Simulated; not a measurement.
# Charge state +1 of Mg_i (void) in AlN (P6_3mc)

Wanted: the geometry of Mg_i (void) at charge +1 in AlN (P6_3mc), and the states that it brings. We take a cell of 72 host atoms with 1 Mg put in.

Method: plane-wave PAW DFT, r2SCAN; relaxation and single points of a defect supercell at fixed charge in a uniform background.

### 1. The structure

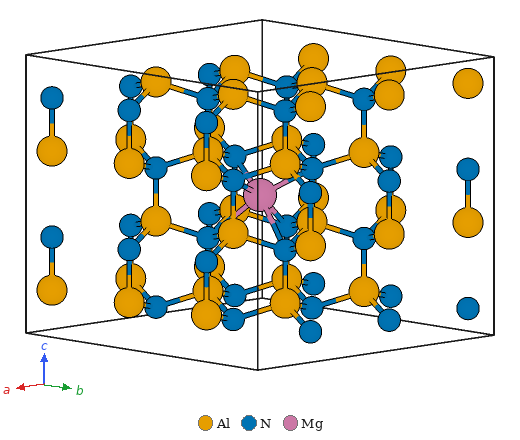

The starting structure, seen from a free direction (aluminium orange, nitrogen blue, magnesium pink). Bonds to atoms that aren't drawn are left out.

The cell holds 73 atoms: 36 Al, 36 N and 1 Mg. Cell: a = 9.320 Å, b = 9.320 Å, c = 9.956 Å, α = 90.0°, β = 90.0°, γ = 120.0°. It derives from AlN (space group P6_3mc). Nearest the centre at fractional (0.667, 0.667, 0.345): Mg73 at 0.00 Å, Al65 at 2.03 Å, N67 at 2.03 Å, Al41 at 2.03 Å, N43 at 2.03 Å, N35 at 2.03 Å, Al33 at 2.03 Å, Al66 at 2.36 Å. The cell carries charge +1.

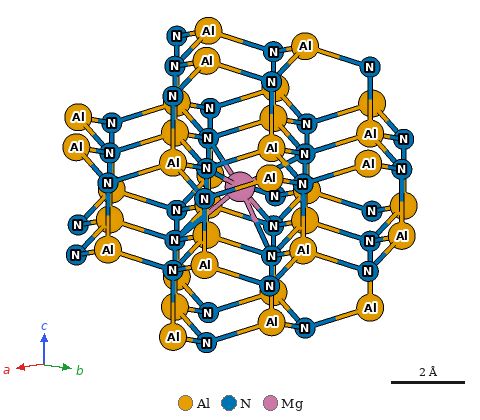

The atoms within 5 Å of the centre.

Structure file:

```xyz
73
Lattice="9.3196 0.0000 0.0000 -4.6598 8.0710 0.0000 0.0000 0.0000 9.9565" Properties=species:S:1:pos:R:3 pbc="T T T"
Al    1.5533    0.8968    2.4852
Al    0.0000    1.7936    4.9743
N     1.5533    0.8968    4.3848
N     0.0000    1.7936    1.8957
Al    1.5533    0.8968    7.4634
Al    0.0000    1.7936    9.9525
N     1.5533    0.8968    9.3631
N     0.0000    1.7936    6.8739
Al    0.0000    3.5871    2.4852
Al   -1.5533    4.4839    4.9743
N     0.0000    3.5871    4.3848
N    -1.5533    4.4839    1.8957
Al    0.0000    3.5871    7.4634
Al   -1.5533    4.4839    9.9525
N     0.0000    3.5871    9.3631
N    -1.5533    4.4839    6.8739
Al   -1.5533    6.2774    2.4852
Al   -3.1065    7.1742    4.9743
N    -1.5533    6.2774    4.3848
N    -3.1065    7.1742    1.8957
Al   -1.5533    6.2774    7.4634
Al   -3.1065    7.1742    9.9525
N    -1.5533    6.2774    9.3631
N    -3.1065    7.1742    6.8739
Al    4.6598    0.8968    2.4852
Al    3.1065    1.7936    4.9743
N     4.6598    0.8968    4.3848
N     3.1065    1.7936    1.8957
Al    4.6598    0.8968    7.4634
Al    3.1065    1.7936    9.9525
N     4.6598    0.8968    9.3631
N     3.1065    1.7936    6.8739
Al    3.1065    3.5871    2.4852
Al    1.5533    4.4839    4.9743
N     3.1065    3.5871    4.3848
N     1.5533    4.4839    1.8957
Al    3.1065    3.5871    7.4634
Al    1.5533    4.4839    9.9525
N     3.1065    3.5871    9.3631
N     1.5533    4.4839    6.8739
Al    1.5533    6.2774    2.4852
Al    0.0000    7.1742    4.9743
N     1.5533    6.2774    4.3848
N     0.0000    7.1742    1.8957
Al    1.5533    6.2774    7.4634
Al    0.0000    7.1742    9.9525
N     1.5533    6.2774    9.3631
N     0.0000    7.1742    6.8739
Al    7.7663    0.8968    2.4852
Al    6.2130    1.7936    4.9743
N     7.7663    0.8968    4.3848
N     6.2130    1.7936    1.8957
Al    7.7663    0.8968    7.4634
Al    6.2130    1.7936    9.9525
N     7.7663    0.8968    9.3631
N     6.2130    1.7936    6.8739
Al    6.2130    3.5871    2.4852
Al    4.6598    4.4839    4.9743
N     6.2130    3.5871    4.3848
N     4.6598    4.4839    1.8957
Al    6.2130    3.5871    7.4634
Al    4.6598    4.4839    9.9525
N     6.2130    3.5871    9.3631
N     4.6598    4.4839    6.8739
Al    4.6598    6.2774    2.4852
Al    3.1065    7.1742    4.9743
N     4.6598    6.2774    4.3848
N     3.1065    7.1742    1.8957
Al    4.6598    6.2774    7.4634
Al    3.1065    7.1742    9.9525
N     4.6598    6.2774    9.3631
N     3.1065    7.1742    6.8739
Mg    3.1065    5.3807    3.4350
```

Known beforehand: the electronic dielectric constant, (4.49, 4.49, 4.72), and the static one, (8.15, 8.15, 9.65), computed on the host (DFPT, PBEsol, on the r2SCAN cell), and a cell off the functional's own equilibrium shifts the ionic part.

The cell's shortest repeat is 9.3 Å.

The total moment is held at 1 μB.

### 2. Relaxing the atoms, r2SCAN

Each atom starts 0.05 Å or so off its site in a random direction: a symmetric start keeps its symmetry, and would miss off-centre moves and Jahn–Teller distortions. Forces are taken at one point at (¼, ¼, ¼). The cell holds 1 electron fewer than the neutral one, with a uniform background that keeps it neutral on the whole. The electron count is odd, so at least one spin is unpaired; this run locks the moment at 1 μB.

The input, qp1_M1.relax/input.yaml:

```yaml
crystal:
  lattice:
    - [9.31956554, 9.0e-08, 0.0]
    - [-4.65978284, 8.07098046, 0.0]
    - [0.0, 0.0, 9.95647772]
  atoms:
    - { symbol: Al, position: [0.22222222, 0.11111111, 0.24960167] }
    - { symbol: Al, position: [0.11111111, 0.22222222, 0.49960167] }
    - { symbol: "N", position: [0.22222222, 0.11111111, 0.44039833] }
    - { symbol: "N", position: [0.11111111, 0.22222222, 0.19039833] }
    - { symbol: Al, position: [0.22222222, 0.11111111, 0.74960167] }
    - { symbol: Al, position: [0.11111111, 0.22222222, 0.99960167] }
    - { symbol: "N", position: [0.22222222, 0.11111111, 0.94039833] }
    - { symbol: "N", position: [0.11111111, 0.22222222, 0.69039833] }
    - { symbol: Al, position: [0.22222222, 0.44444444, 0.24960167] }
    - { symbol: Al, position: [0.11111111, 0.55555556, 0.49960167] }
    - { symbol: "N", position: [0.22222222, 0.44444444, 0.44039833] }
    - { symbol: "N", position: [0.11111111, 0.55555556, 0.19039833] }
    - { symbol: Al, position: [0.22222222, 0.44444444, 0.74960167] }
    - { symbol: Al, position: [0.11111111, 0.55555556, 0.99960167] }
    - { symbol: "N", position: [0.22222222, 0.44444444, 0.94039833] }
    - { symbol: "N", position: [0.11111111, 0.55555556, 0.69039833] }
    - { symbol: Al, position: [0.22222222, 0.77777778, 0.24960167] }
    - { symbol: Al, position: [0.11111111, 0.88888889, 0.49960167] }
    - { symbol: "N", position: [0.22222222, 0.77777778, 0.44039833] }
    - { symbol: "N", position: [0.11111111, 0.88888889, 0.19039833] }
    - { symbol: Al, position: [0.22222222, 0.77777778, 0.74960167] }
    - { symbol: Al, position: [0.11111111, 0.88888889, 0.99960167] }
    - { symbol: "N", position: [0.22222222, 0.77777778, 0.94039833] }
    - { symbol: "N", position: [0.11111111, 0.88888889, 0.69039833] }
    - { symbol: Al, position: [0.55555556, 0.11111111, 0.24960167] }
    - { symbol: Al, position: [0.44444444, 0.22222222, 0.49960167] }
    - { symbol: "N", position: [0.55555556, 0.11111111, 0.44039833] }
    - { symbol: "N", position: [0.44444444, 0.22222222, 0.19039833] }
    - { symbol: Al, position: [0.55555556, 0.11111111, 0.74960167] }
    - { symbol: Al, position: [0.44444444, 0.22222222, 0.99960167] }
    - { symbol: "N", position: [0.55555556, 0.11111111, 0.94039833] }
    - { symbol: "N", position: [0.44444444, 0.22222222, 0.69039833] }
    - { symbol: Al, position: [0.55555556, 0.44444444, 0.24960167] }
    - { symbol: Al, position: [0.44444444, 0.55555556, 0.49960167] }
    - { symbol: "N", position: [0.55555556, 0.44444444, 0.44039833] }
    - { symbol: "N", position: [0.44444444, 0.55555556, 0.19039833] }
    - { symbol: Al, position: [0.55555556, 0.44444444, 0.74960167] }
    - { symbol: Al, position: [0.44444444, 0.55555556, 0.99960167] }
    - { symbol: "N", position: [0.55555556, 0.44444444, 0.94039833] }
    - { symbol: "N", position: [0.44444444, 0.55555556, 0.69039833] }
    - { symbol: Al, position: [0.55555556, 0.77777778, 0.24960167] }
    - { symbol: Al, position: [0.44444444, 0.88888889, 0.49960167] }
    - { symbol: "N", position: [0.55555556, 0.77777778, 0.44039833] }
    - { symbol: "N", position: [0.44444444, 0.88888889, 0.19039833] }
    - { symbol: Al, position: [0.55555556, 0.77777778, 0.74960167] }
    - { symbol: Al, position: [0.44444444, 0.88888889, 0.99960167] }
    - { symbol: "N", position: [0.55555556, 0.77777778, 0.94039833] }
    - { symbol: "N", position: [0.44444444, 0.88888889, 0.69039833] }
    - { symbol: Al, position: [0.88888889, 0.11111111, 0.24960167] }
    - { symbol: Al, position: [0.77777778, 0.22222222, 0.49960167] }
    - { symbol: "N", position: [0.88888889, 0.11111111, 0.44039833] }
    - { symbol: "N", position: [0.77777778, 0.22222222, 0.19039833] }
    - { symbol: Al, position: [0.88888889, 0.11111111, 0.74960167] }
    - { symbol: Al, position: [0.77777778, 0.22222222, 0.99960167] }
    - { symbol: "N", position: [0.88888889, 0.11111111, 0.94039833] }
    - { symbol: "N", position: [0.77777778, 0.22222222, 0.69039833] }
    - { symbol: Al, position: [0.88888889, 0.44444444, 0.24960167] }
    - { symbol: Al, position: [0.77777778, 0.55555556, 0.49960167] }
    - { symbol: "N", position: [0.88888889, 0.44444444, 0.44039833] }
    - { symbol: "N", position: [0.77777778, 0.55555556, 0.19039833] }
    - { symbol: Al, position: [0.88888889, 0.44444444, 0.74960167] }
    - { symbol: Al, position: [0.77777778, 0.55555556, 0.99960167] }
    - { symbol: "N", position: [0.88888889, 0.44444444, 0.94039833] }
    - { symbol: "N", position: [0.77777778, 0.55555556, 0.69039833] }
    - { symbol: Al, position: [0.88888889, 0.77777778, 0.24960167] }
    - { symbol: Al, position: [0.77777778, 0.88888889, 0.49960167] }
    - { symbol: "N", position: [0.88888889, 0.77777778, 0.44039833] }
    - { symbol: "N", position: [0.77777778, 0.88888889, 0.19039833] }
    - { symbol: Al, position: [0.88888889, 0.77777778, 0.74960167] }
    - { symbol: Al, position: [0.77777778, 0.88888889, 0.99960167] }
    - { symbol: "N", position: [0.88888889, 0.77777778, 0.94039833] }
    - { symbol: "N", position: [0.77777778, 0.88888889, 0.69039833] }
    - { symbol: Mg, position: [0.666667, 0.666667, 0.345] }
  host:
    repeats: [3, 3, 2]
    atoms:
      - { symbol: Al, position: [0.66666667, 0.33333333, 0.49920333] }
      - { symbol: Al, position: [0.33333333, 0.66666667, 0.99920333] }
      - { symbol: "N", position: [0.66666667, 0.33333333, 0.88079667] }
      - { symbol: "N", position: [0.33333333, 0.66666667, 0.38079667] }
total_charge: 1
basis:
  ecutwfc: 500
  xc_grid: 2
hamiltonian:
  xc: r2scan
  pseudopotentials: { kind: paw, paw: { folder: soft_1 } }
kpoints:
  mp_grid: { grid: [1, 1, 1], shift: [0.25, 0.25, 0.25] }
magnetization:
  spin_polarized: true
  initial_magnetization: 1
  spin_locking: { lock_magnetization: hard }
scf:
  occupations: { method: fixed }
  max_iter: 80
output:
  forces: true
  charged_corrections:
    epsilon: [4.49, 4.49, 4.72]
    static_epsilon: [8.15, 8.15, 9.65]
    defect_position: [0.666667, 0.666667, 0.345]
relax:
  f_tol: 0.02
  max_steps: 80
  random_displacement: { amplitude: 0.05, seed: 3211 }
checkpoint:
  write: "../qp1_M1.relax.run"
  compress: false
  write_wavefunctions: true
  write_every: 100000
```

Started as:

```bash
$ dft run input.yaml --threads 4 --pin off --max-ram 7536MiB --backend cpu --events-out ev --progress --plain --runs-dir out
```

Numbers of over 12 decimals in the logs are rounded to 6 here.

Log:

```text
[... repeated set-up lines and file paths are left out, and long positions are rounded to six places ...]
Warning: This run holds its total moment fixed (magnetization.spin_locking.lock_magnetization: hard) and mixes its density by anderson or broyden (scf.mixing.algorithm, typed or taken by auto). [...]
Engine: dft, aarch64-unknown-linux-gnu
Pseudopotentials: kind: paw
Pseudopotential: Al, paw, valence charge 3, recommended cutoff 500 eV (meta_gga), soft_1/Al.paw
Pseudopotential: N, paw, valence charge 5, recommended cutoff 500 eV (meta_gga), soft_1/N.paw
Pseudopotential: Mg, paw, valence charge 10, recommended cutoff 500 eV (meta_gga), soft_1/Mg.paw
Functional definition: r2SCAN
  parameter k0 = 0.174
  parameter k1 = 0.065
  parameter a1 = 4.9479
  exchange = r2scan_x(k0 = k0, k1 = k1, a1 = a1)
  correlation = r2scan_c
Crystal: 73 atoms, lattice volume = 748.907 Å³
Basis set: ecut = 500 eV, 18913 PW (Γ), exchange–correlation on 144×144×150 points (8 copies of the dense FFT grid, shifted against one another)
Bands: 222, of which v1, the nominal top of the filled ones, is band 149 counted from 1 (148 counted from 0)
Symmetry: 1 space group operations
k-points: 1
Non-local potential: Al, projectors of the file, l = 0: 2, l = 1: 2, l = 2: 1
Non-local potential: N, projectors of the file, l = 0: 2, l = 1: 2, l = 2: 1
Non-local potential: Mg, projectors of the file, l = 0: 3, l = 1: 2, l = 2: 1
PAW form: soft (Blöchl's): semilocal exchange-correlation on the pseudo side does not see the compensation charge
PAW frozen core: Al, regenerated for the run's functional (the file was generated under x = pbe(κ = 0.804, μ = 0.219515), c = pbe(β = 0.066725))
PAW frozen core: N, regenerated for the run's functional (the file was generated under x = pbe(κ = 0.804, μ = 0.219515), c = pbe(β = 0.066725))
PAW frozen core: Mg, regenerated for the run's functional (the file was generated under x = pbe(κ = 0.804, μ = 0.219515), c = pbe(β = 0.066725))
PAW one-centre angular grid: Al, 302 points (default); XC on 160 Gauss nodes
PAW one-centre angular grid: N, 302 points (default); XC on 160 Gauss nodes
PAW one-centre angular grid: Mg, 302 points (default); XC on 224 Gauss nodes
Initial density: superposition of atomic densities (chi_scale 0.1, normalization cell, long waves kept (reshape's long-wave potential 0.39 eV rms))
Starting moments: Σ|m| = 1 μB on 73 of 73 sites
Initial wavefunctions: pseudopotential atomic-orbital guess
Functional: x = r2scan, c = r2scan; τ floored in thin density (d = 2e-4 eV/Å³)
SCF iter   1: F=—  HF=-35388.582748 eV  |F-HF|=—  |Δ(HF+E_count)|=         —  Δρ=6.83e-2 (↑6.83e-2 ↓6.79e-2)  dr2=1.74e2  dr2_τ=4.86e0  dr2_m=1.09e-1  M=1.000 μB ∫|m|=1.011 μB  β_m=1.20  ethr=3.10e-3  ⟨swp⟩=5.0  Hψ=1442  notcnv=0  defer=140
preconditioner: auto → Resta (q_TF=auto, 2.339 Å⁻¹)  ε∞=3.3  [insulator: Δε(μ)=1.416 eV  Ē_g=15.205 eV  n_scr=162 (ndim 8)  ℏωp=23.1 eV  f_vac=0.000  ε∞_Penn≈3.3]
spin=Collinear: Resta preconditioning applied to the charge; magnetization (m = ρ↑ − ρ↓) channel mixes plain (no charge-response kernel on spin).
SCF iter   2: F=—  HF=-35353.902496 eV  |F-HF|=—  |Δ(HF+E_count)|=    3.47e1  Δρ=3.56e-2 (↑3.54e-2 ↓3.56e-2)  dr2=4.93e1  dr2_τ=3.80e-1  dr2_m=4.82e-3  M=1.000 μB ∫|m|=1.127 μB  β_m=1.20  ethr=3.10e-3  ⟨swp⟩=3.0  Hψ=764  notcnv=0  defer=142  κ⁻¹=1.0e0(r=1)
SCF iter   3: F=—  HF=-35348.190531 eV  |F-HF|=—  |Δ(HF+E_count)|=    5.71e0  Δρ=1.77e-2 (↑1.77e-2 ↓1.76e-2)  dr2=6.67e0  dr2_τ=6.12e-2  dr2_m=3.02e-3  M=1.000 μB ∫|m|=1.137 μB  β_m=1.20  ethr=3.10e-3  ⟨swp⟩=3.5  Hψ=621  notcnv=0  defer=142  κ⁻¹=6.4e-2(r=2)
SCF iter   4: F=—  HF=-35348.729756 eV  |F-HF|=—  |Δ(HF+E_count)|=   5.39e-1  Δρ=1.16e-2 (↑1.16e-2 ↓1.16e-2)  dr2=2.05e0  dr2_τ=2.96e-2  dr2_m=1.57e-3  M=1.000 μB ∫|m|=1.112 μB  β_m=1.20  ethr=2.24e-3  ⟨swp⟩=2.0  Hψ=470  notcnv=0  defer=139  κ⁻¹=8.3e-3(r=3)
[...]
Magnetization: 1.0000 μB (149.0000 up, 148.0000 down)
Absolute magnetization: 1.1080 μB (∫|ρ↑−ρ↓|, with the PAW one-centre terms)
Spin contamination: 0.0035 ħ² per cell (⟨S²⟩ above its minimum at these occupations)
Per-site moments (μB) at R_I (Å): [(5.062228902294143e-5, 0.771719), (0.000250205, 0.780071), (0.00323131, 0.776868), [... 70 left out ...]
Free energy (F): -35355.388611 eV
Harris-Foulkes:  -35355.388611 eV  (|F-HF|=2.61e-8)
Internal energy: -35355.388611 eV  (E = F + TS)
E sigma→0 (E₀):  -35355.388611 eV
Fermi energy:    11.569608 (↑ 11.569608, ↓ 6.900973) eV
--- Per-component energies (eV) ---
  E_band       = 125.204351
  E_kinetic    = 5752.908094
  E_local      = -9698.076330  (includes V_loc(G=0)·N_el)
  E_nonlocal   = 1765.015710
  E_hartree    = 3646.894836
  E_xc         = -3489.929275
  E_vxc        = -4277.632110  (∫ρ·V_xc dr)
  E_paw        = -22081.232527  (= ΣΔE_a)
  E_vpaw       = -939.205722  (= ΣTr[D̂ρ^β])
  E_aug_tail   = 0.000306  (compensation charges beyond the density's cutoff)
  E_vtau       = 228.404742  (kinetic-family band-sum trace: ∫τ·v_τ [+ j·A + Jᵃ·Aᵃ] dr)
  E_ewald      = -11247.714993
  E_core_change = -3.254432  (= ΣΔE_core)
  E_smearing   = -0.000000  (= −TS)
  E_closure    = -0.000000  (closes the sum)
  E_deformation_potential = 17.565677  (in the stress; not in F)
  Σ components = -35355.388611   (vs F -35355.388611, Δ=0.00e0)
--- Forces (eV/Å), atoms counted from 1 ---
  atom   1  Al     0.00004435    -0.00055640    -0.00263717
  atom   2  Al     0.00001929     0.00037179     0.00162512
  [... 30 atoms left out ...]
  atom  33  Al    -0.00204039     0.00042999     0.00816147
  [... 1 atom left out ...]
  atom  35  N      0.00096537    -0.00415087    -0.00278860
  [... 5 atoms left out ...]
  atom  41  Al     0.00593424     0.00204271     0.01023818
  [... 1 atom left out ...]
  atom  43  N     -0.00308466     0.00233046     0.00194281
  [... 16 atoms left out ...]
  atom  60  N     -0.00088843    -0.00080411    -0.00148253
  [... 4 atoms left out ...]
  atom  65  Al    -0.00445598     0.00150421     0.00905335
  atom  66  Al     0.00147450     0.00661278    -0.00477254
  atom  67  N      0.00305179     0.00412822     0.00109635
  atom  68  N      0.00041593     0.00176281    -0.00486901
  [... 4 atoms left out ...]
  atom  73  Mg     0.00032002    -0.00826040     0.00552641
  max |Σ_I F_I| component: 5.81e-2 eV/Å
--- Charged-cell corrections in eV (Makov–Payne, q = +1.000 e, ε = [8.150, 8.150, 9.650]) ---
  F (periodic)     = -35355.388611  (uncorrected; the corrections below are reported, never added to it)
  E_corr1          = +0.262777  (monopole, q²α_M/2ε̄L, of the cell on which ε is isotropic)
  F Makov-Payne    = -35355.125834  (F + E_corr1; no measured alignment; for a localised charge, not one spread in a band: unchecked)
  no potential alignment in this run, which stands beside a crystal: run the host's input off dft write-host-input, and read the two finished runs by dft place-levels (neither reads a slab, a wire or a sheet, whose cell leaves a vacuum)
--- Band table (eV) ---
  k-point 0 ↑: bands = ["-69.4584", "-34.5969", "-34.5962", "-34.5924", [... 214 left out ...] "18.0323", "18.0911", "18.3234", "18.4607"]
  k-point 0 ↓: bands = ["-69.4550", "-34.5948", "-34.5933", "-34.5813", [... 214 left out ...] "18.0486", "18.1239", "18.3727", "18.5011"]
--- Relaxed structure (11 steps of the walk, 8 accepted, 0 SCFs on fresh bases) ---
  F+E_penalty+E_count = -35355.38861109 eV   max|allowed force component| = 1.104e-2 eV/Å
  atoms:
    - { symbol: Al, position: [0.222693, 0.111129, 0.250240] }
    - { symbol: Al, position: [0.111133, 0.222640, 0.501386] }
    [... 30 atoms left out ...]
    - { symbol: Al, position: [0.543191, 0.419138, 0.232449] }
    [... 1 atom left out ...]
    - { symbol: N, position: [0.553065, 0.439061, 0.428510] }
    [... 5 atoms left out ...]
    - { symbol: Al, position: [0.543340, 0.790599, 0.232263] }
    [... 1 atom left out ...]
    - { symbol: N, position: [0.553238, 0.780957, 0.428483] }
    [... 16 atoms left out ...]
    - { symbol: N, position: [0.775449, 0.558212, 0.192703] }
    [... 4 atoms left out ...]
    - { symbol: Al, position: [0.914766, 0.790481, 0.232475] }
    - { symbol: Al, position: [0.777618, 0.887812, 0.513461] }
    - { symbol: N, position: [0.894669, 0.780486, 0.428554] }
    - { symbol: N, position: [0.775326, 0.882658, 0.192809] }
    [... 4 atoms left out ...]
    - { symbol: Mg, position: [0.666960, 0.666953, 0.345095] }
[key lines of the parts left out:]
SCF converged after 2 iterations
```

Run time: 5.2 min. Hardware: 4 threads of Arm Neoverse V2, shared host; peak memory 2.7 GiB; 20 min of CPU time.

(Part 1 of 2 ends here.)

[Logs are printed without paths, hosts, clocks, repeated set-up lines and the standing remarks that a program may print on its own settings, such as how far it seeks lower states.]

[Hosts, paths, dates, database ids (printed as entryN), source tags and the programs' standing remarks are cut or masked in the printed files.]

[A defect's name tells the site on which it was built; relaxed atoms can leave that site.]

[For some hosts the program warned that the k-mesh of the response run may be too coarse for force constants and the static dielectric constant; such warnings are not shown here.]
